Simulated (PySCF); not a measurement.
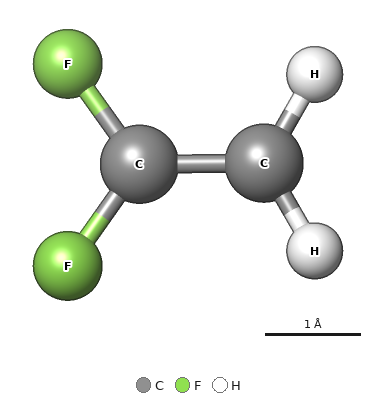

Figure 1. The structure as given in the input (ball-and-stick view, seen on its broad side). Bond lengths as drawn: C–C 1.31 Å, C–F 1.31 Å and C–H 1.08 Å.

C2H2F2: single-point calculation

- system: C2H2F2, SMILES C=C(F)F
- method: RPA (BP86)/6-31+G*, RKS (PySCF 2.14.0)

The geometry comes from this level: PBE0-D4/def2-TZVP.

The input (run.py):
```python
from pyscf import gto, dft
from pyscf.gw.rpa import RPA

mol = gto.M(
    atom='''
C       -0.115900       0.471000      -0.544400
C        0.105000      -0.394600       0.420100
F       -0.454900      -0.363600       1.607600
F        0.919200      -1.422100       0.343000
H        0.394200       0.360600      -1.488400
H       -0.805600       1.284800      -0.384200
''',
    max_memory=1860,
    basis='6-31+g*',
    verbose=4,
    charge=0,
)

mf = dft.RKS(mol)
mf.xc = 'bp86'
mf.conv_tol = 1e-10
mf.grids.level = 4
mf.kernel()
if not mf.converged:
    mf = mf.newton().run(mf.mo_coeff, mf.mo_occ)

rpa = RPA(mf, frozen=4)
rpa.kernel()
e_exx = mf.to_hf().energy_tot(mf.make_rdm1())
e_tot = e_exx + rpa.e_corr
print('E(%s) = %.9f' % ('BP86', e_tot))
```

Machine: 1 thread of Intel Xeon @ 2.70GHz, 189 GiB of memory available, shared host.

Launch command:
```bash
OMP_NUM_THREADS=1 python run.py
```

The program's output:
```
PySCF version 2.14.0

[INPUT] num. atoms = 6
[INPUT] num. electrons = 32
[INPUT] charge = 0
[INPUT] spin (= nelec alpha-beta = 2S) = 0
[INPUT] symmetry False subgroup None
[INPUT] Mole.unit = angstrom
[INPUT] Symbol           X                Y                Z      unit          X                Y                Z       unit  Magmom
[INPUT]  1 C     -0.115900000000   0.471000000000  -0.544400000000 AA   -0.219019257837   0.890061004670  -1.028766902213 Bohr   0.0
[INPUT]  2 C      0.105000000000  -0.394600000000   0.420100000000 AA    0.198421243079  -0.745685928753   0.793873944930 Bohr   0.0
[INPUT]  3 F     -0.454900000000  -0.363600000000   1.607600000000 AA   -0.859636414065  -0.687104418892   3.037923717851 Bohr   0.0
[INPUT]  4 F      0.919200000000  -1.422100000000   0.343000000000 AA    1.737036253700  -2.687379521744   0.648176060726 Bohr   0.0
[INPUT]  5 H      0.394200000000   0.360600000000  -1.488400000000 AA    0.744930038304   0.681435240518  -2.812668363803 Bohr   0.0
[INPUT]  6 H     -0.805600000000   1.284800000000  -0.384200000000 AA   -1.522363365950   2.427920124841  -0.726032777058 Bohr   0.0

nuclear repulsion = 118.253191683
number of shells = 36
number of NR pGTOs = 132
number of NR cGTOs = 76
basis = 6-31+g*
ecp = {}

******** <class 'pyscf.dft.rks.RKS'> ********
method = RKS
initial guess = minao
damping factor = 0
level_shift factor = 0
DIIS = <class 'pyscf.scf.diis.CDIIS'>
diis_start_cycle = 1
diis_space = 8
diis_damp = 0
SCF conv_tol = 1e-10
SCF conv_tol_grad = None
SCF max_cycles = 50
direct_scf = True
direct_scf_tol = 1e-13
XC library pyscf.dft.libxc version 7.0.0
    S. Lehtola, C. Steigemann, M. J.T. Oliveira, and M. A.L. Marques.,  SoftwareX 7, 1–5 (2018)
XC functionals = bp86
    A. D. Becke.,  Phys. Rev. A 38, 3098 (1988)
    J. P. Perdew.,  Phys. Rev. B 33, 8822 (1986)
radial grids:
    Treutler-Ahlrichs [JCP 102, 346 (1995); DOI:10.1063/1.469408] (M4) radial grids

becke partition: Becke, JCP 88, 2547 (1988); DOI:10.1063/1.454033
pruning grids: <function nwchem_prune>
grids dens level: 4
symmetrized grids: False
atomic radii adjust function: <function treutler_atomic_radii_adjust>
small_rho_cutoff = 0
Set gradient conv threshold to 1e-05
Initial guess from minao.
tot grids = 146304
init E= -277.565704416865
  HOMO = -0.289242103807682  LUMO = -0.0421626888701629  gap/eV = 6.72337
cycle= 1 E= -276.987912636529  delta_E= 0.578  |g|= 0.64  |ddm|= 2.37
  HOMO = -0.213105218194822  LUMO = -0.0116809527360049  gap/eV = 5.48103
cycle= 2 E= -276.750924711243  delta_E= 0.237  |g|= 1.18  |ddm|=  1.3
  HOMO = -0.228184952485032  LUMO = -0.00954874380291404  gap/eV = 5.94939
cycle= 3 E= -277.06188987801  delta_E= -0.311  |g|= 0.191  |ddm|= 1.05
  HOMO = -0.239750956617601  LUMO = -0.0247141216107138  gap/eV = 5.85145
cycle= 4 E= -277.071336226372  delta_E= -0.00945  |g|= 0.0608  |ddm|= 0.239
  HOMO = -0.243734126919696  LUMO = -0.0280013199959344  gap/eV = 5.87039
cycle= 5 E= -277.071891632676  delta_E= -0.000555  |g|= 0.0266  |ddm|= 0.0566
  HOMO = -0.240589594747779  LUMO = -0.0254719592682977  gap/eV = 5.85365
cycle= 6 E= -277.072050066933  delta_E= -0.000158  |g|= 0.00262  |ddm|= 0.0241
  HOMO = -0.240886463287805  LUMO = -0.025735007723072  gap/eV = 5.85457
cycle= 7 E= -277.072051811777  delta_E= -1.74e-06  |g|= 0.000204  |ddm|= 0.00301
  HOMO = -0.240868456698783  LUMO = -0.0257113719198787  gap/eV = 5.85472
cycle= 8 E= -277.072051822639  delta_E= -1.09e-08  |g|= 4.7e-05  |ddm|= 0.000382
  HOMO = -0.240871552550044  LUMO = -0.0257159324897707  gap/eV = 5.85468
cycle= 9 E= -277.07205182328  delta_E= -6.41e-10  |g|= 3.48e-06  |ddm|= 8.7e-05
  HOMO = -0.240871479546918  LUMO = -0.0257158786020941  gap/eV = 5.85468
cycle= 10 E= -277.072051823283  delta_E= -3.24e-12  |g|= 1.01e-06  |ddm|= 5.07e-06
  HOMO = -0.240871440382584  LUMO = -0.0257158252271141  gap/eV = 5.85468
```

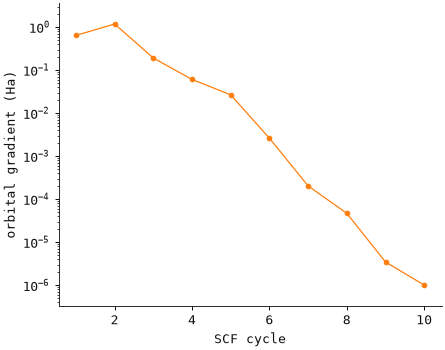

Figure 2. Convergence of the self-consistent field: orbital gradient against the SCF cycle. The residual falls almost steadily, with no more than small rises.

```
Extra cycle  E= -277.072051823281  delta_E= 1.59e-12  |g|= 1.9e-06  |ddm|= 2.2e-06
converged SCF energy = -277.072051823281
Default auxbasis heavyaug-cc-pvdz-ri is used for C 6-31+g*
Default auxbasis heavyaug-cc-pvdz-ri is used for H 6-31+g*
Default auxbasis heavyaug-cc-pvdz-ri is used for F 6-31+g*

******** <class 'pyscf.gw.rpa.RPA'> ********
method = RPA
nocc = 12  nmo = 72
frozen orbitals = 4
mem_avail = 1678.97  mem_blk = 0.05  auxlen = 316

******** <class 'pyscf.df.df.DF'> ********
auxbasis = auxmol.basis = {'C': 'heavyaug-cc-pvdz-ri', 'H': 'heavyaug-cc-pvdz-ri', 'F': 'heavyaug-cc-pvdz-ri'}
Lowest orbital energy difference:  2.1516e-01
E(RPA) = -276.607971408551  E_corr = -0.892631651157795  E_hf = -275.715339757394
E(BP86) = -276.603762147
```

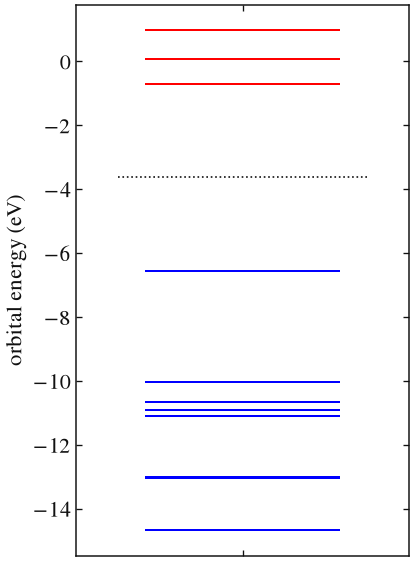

Figure 3. Orbital energies near the frontier (SCF reference); the dotted line parts filled from empty levels, and levels within 0.02 eV of each other stand side by side. Highest filled −6.55 eV, lowest empty −0.70 eV, 5.85 eV apart.

Summary:

```csv
quantity,value
outcome,converged
total energy,−276.603762 hartree
SCF energy,−277.072052 hartree
correlation energy,−0.892632 hartree
basis functions,76
HOMO of the SCF reference,−6.55 eV
LUMO of the SCF reference,−0.70 eV
wall time,11 s
peak memory,0.37 GiB
```
